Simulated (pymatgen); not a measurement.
# X-ray and neutron powder patterns of KCl₃

KCl₃, tetragonal, space group I4/mmm (No. 139), a = 4.095 Å and c = 14.174 Å (computed by DFT). The two patterns below are simulations from the same structure, for Cu Kα₁ radiation (1.5406 Å) and neutrons of 2.0775 Å (without magnetic scattering). The axis d doesn’t depend on the wavelength, so lines of the same planes stand at the same place.

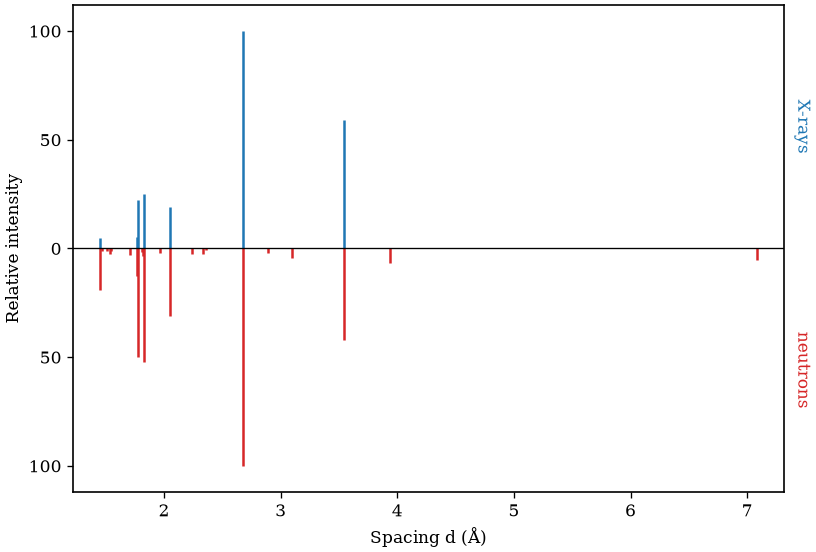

(112), at d = 2.680 Å, is the strongest line with both in the range shown. (204) goes from 22 % with X-rays to 50 % with neutrons. X-rays scatter from electrons, so K with 19 of them outweighs Cl with 17, and the atoms' scattering falls off towards small d. Neutrons scatter from nuclei, without such a fall-off, and with scattering lengths that have nothing to do with the number of electrons: 3.7 fm for K and 9.6 fm for Cl. The X-ray pattern was computed with B factors of 1.0 to 1.2 Å², the neutron pattern with the atoms at rest. Both patterns are scaled to their strongest line in the range shown; lines under about 0.5 % are missing. The run says nothing on whether this crystal structure is the stable one.

Run times and hardware (pymatgen, KCl3), all on 1 thread of Arm Neoverse V1, shared host:

| run | wall time |
| --- | --- |
| X-ray powder pattern | 1.5 s |
| neutron powder pattern | 1.4 s |
